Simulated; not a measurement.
The Zr⁺ ion in the configuration [Kr] 4d2 5s1 (4d3/2: 2). Computed with the in-house radial solver: Dirac Kohn-Sham, PBE, spin-unpolarised, spherical densities, point nucleus.

```
Z 40
configuration [Kr] 4d2 5s1
relativity Dirac
functional pbe,pbe
spin unpolarised
j_filling energy
nucleus point
c 137.035999084
```

Wanted: the large and small radial components of the 4p1/2 spinor.

The spinor has κ = 1: the large component has l = 1 and 2 radial nodes (r = 0.167 and 0.556 bohr), the small one has l = 0. The small component carries 0.019 % of the norm; ⟨r⟩ = 1.35 bohr and the eigenvalue is −40.3 eV.

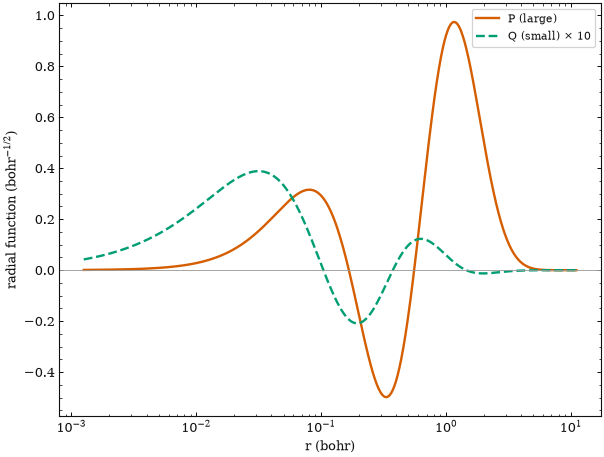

The run behind this needed 0.08 s of wall time on one thread (processor not recorded).
